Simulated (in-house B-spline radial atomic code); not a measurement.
# Cs⁵⁴⁺: ionisation energy by several methods

Aim: the ionisation energy of Cs⁵⁴⁺ by several methods, each as the difference of two self-consistent energies (Cs⁵⁴⁺ and the next ion, bare nucleus).

The numbers are computed with in-house B-spline radial atomic code version 1 (non-relativistic, several functionals, spin-polarised, exact exchange averaged over the configuration; spherical all-electron atom at the radial basis limit), except any that are marked as measured or tabulated.

## Step 1: The system

```
element       : caesium (Z = 55)
charge        : +54
electrons     : 1
configuration : 1s1
nucleus       : point
```

Where spins are not typed, each open shell is filled with up spins first.

## Step 2: ωB97X, a range-separated hybrid

Settings, as recorded:

```ini
Z = 55
electrons = 1.0
configuration = 1s1
hamiltonian = nr
method = wb97x
spin_polarised = True
exact_exchange = averaged over the configuration
```

Launch:

```
python run_scf.py task.json out
```

task.json lists these runs, among others, and the program works through them in turn.

Main fields of the result record, rounded:

```text
{
  "status": "converged",
  "scf [iteration, energy, orbital gradient]": [
    [1, -1513.19155253, 0.207],
    [2, -1513.19233936, 0.000983],
    [3, -1513.19233938, 0.000497],
    [4, -1513.19233939, 0.000251],
    [5, -1513.19233939, 2.65e-06],
    [6, -1513.19233939, 8.74e-09]
  ],
  "energy [hartree]": {"total": -1513.19233939, "kinetic": 1513.25768817, "nuclear": -3025.75689978, "coulomb": 17.191293124, "exact_exchange": -2.85372564416, "xc": -15.0306952589},
  "orbitals [hartree, bohr; first row names the columns]": [
    ["name", "occ", "eps", "<r>", "<r^2>", "<1/r>", "r_max", "density_at_nucleus"],
    ["1s up", 1.0, -1502.1131, 0.027267, 0.00099143, 55.014, 0.018177, 53019.0]
  ],
  "sum_r [bohr^k]": {"-1": 55.01376, "1": 0.02726717, "2": 0.000991428},
  "density_at_nucleus [bohr^-3]": 53018.65,
  "spin_density_at_nucleus [bohr^-3]": 53018.65,
  "mass_velocity [hartree]": -304.0865,
  "darwin [hartree]": 243.9169,
  "radius_at_0.001 [bohr]": 0.1619,
  "radius_enclosing_fraction [bohr]": {"0.5": 0.02431, "0.9": 0.04837, "0.99": 0.07647},
  "slater [hartree]": {"F0(1s up,1s up)": 34.383},
  "ionisation_energy [hartree]": 1513.19234
}
```

Wall time 0.02 s (1 thread, shared host).

The run also solves the next ion with the same method; the record keeps the difference, ionisation_energy. radius_at_0.001 is where the density falls to 0.001 electrons per bohr³.

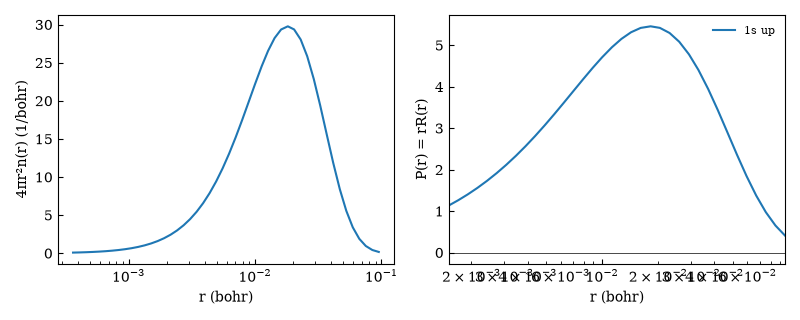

Radial density (left) and the radial functions of 1s up (right).

Clear maxima of the radial density (full grid of the record): 0.018 bohr.

X-ray form factor of the spherical density:

```csv
sinθ/λ (1/Å),f (electrons)
0,1.000
0.1,1.000
0.2,1.000
0.3,0.999
0.4,0.999
0.6,0.997
0.8,0.995
1,0.993
1.4,0.986
1.8,0.977
2.5,0.956
4,0.893
6,0.781
```

## Step 3: BHandHLYP, a global hybrid

Settings: those of step 2 with these lines changed.

```diff
@@ -4,3 +4,3 @@
 hamiltonian = nr
-method = wb97x
+method = bhandhlyp
 spin_polarised = True
```

From the record:

```text
{
  "status": "converged",
  "iterations": 5,
  "energy [hartree]": {"total": -1512.42467494, "kinetic": 1512.42467713, "nuclear": -3024.92453007, "coulomb": 17.1851516938, "exact_exchange": -8.59257584692, "xc": -8.51739784432},
  "orbitals [hartree, bohr; first row names the columns]": [
    ["name", "occ", "eps", "<r>"],
    ["1s up", 1.0, -1506.1108, 0.027278]
  ],
  "sum_r [bohr^k]": {"-1": 54.99863, "1": 0.02727825, "2": 0.0009922964},
  "ionisation_energy [hartree]": 1512.42467
}
```

It took 0.03 s on 1 thread, shared host.

## Step 4: LC-ωPBE, a range-separated hybrid

Settings: those of step 3 with these lines changed.

```diff
@@ -4,3 +4,3 @@
 hamiltonian = nr
-method = bhandhlyp
+method = lc_wpbe
 spin_polarised = True
```

From the record:

```text
{
  "status": "converged",
  "iterations": 5,
  "energy [hartree]": {"total": -1512.17075993, "kinetic": 1512.16576412, "nuclear": -3024.66493042, "coulomb": 17.1811057921, "exact_exchange": -0.225651930867, "xc": -16.6270474926},
  "orbitals [hartree, bohr; first row names the columns]": [
    ["name", "occ", "eps", "<r>"],
    ["1s up", 1.0, -1499.8216, 0.027287]
  ],
  "sum_r [bohr^k]": {"-1": 54.99391, "1": 0.02728713, "2": 0.0009931545},
  "ionisation_energy [hartree]": 1512.17076
}
```

Wall time 0.08 s (1 thread, shared host).

## Step 5: Results

| method | rung | total energy (hartree) | ΔSCF (eV) | −ε highest (eV) | ΔSCF less tabulated (eV) |
| --- | --- | --- | --- | --- | --- |
| BHandHLYP | global hybrid | -1512.4247 | 41155.2 | 40983.4 (1s up) | -1758.0 |
| ωB97X | range-separated hybrid | -1513.1923 | 41176.1 | 40874.6 (1s up) | -1737.1 |
| LC-ωPBE | range-separated hybrid | -1512.1708 | 41148.3 | 40812.2 (1s up) | -1764.9 |

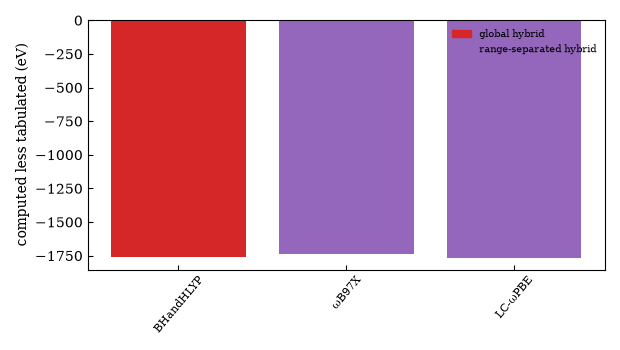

Error of each method against the tabulated value; one colour a rung.

What this shows: The tabulated ionisation energy is 42913.1 ± 0.02 eV (tabulated theoretical; NIST Atomic Spectra Database). ωB97X comes nearest (-1737.1 eV) and LC-ωPBE is farthest (-1764.9 eV, 4.1 %). All methods miss on the same side by much the same amount, which points to something that they share. These runs lack relativity altogether, which can outweigh the gaps between the methods, so the nearest may be so by luck. These runs leave out relativity, which matters at this nuclear charge.

What each method cost (CPU seconds, one thread, shared host; runs marked * also made radial tables):

| method | CPU time | miss (eV) |
| --- | --- | --- |
| ωB97X* | 0.02 s | -1737.1 |
| BHandHLYP* | 0.03 s | -1758.0 |
| LC-ωPBE | 0.08 s | -1764.9 |
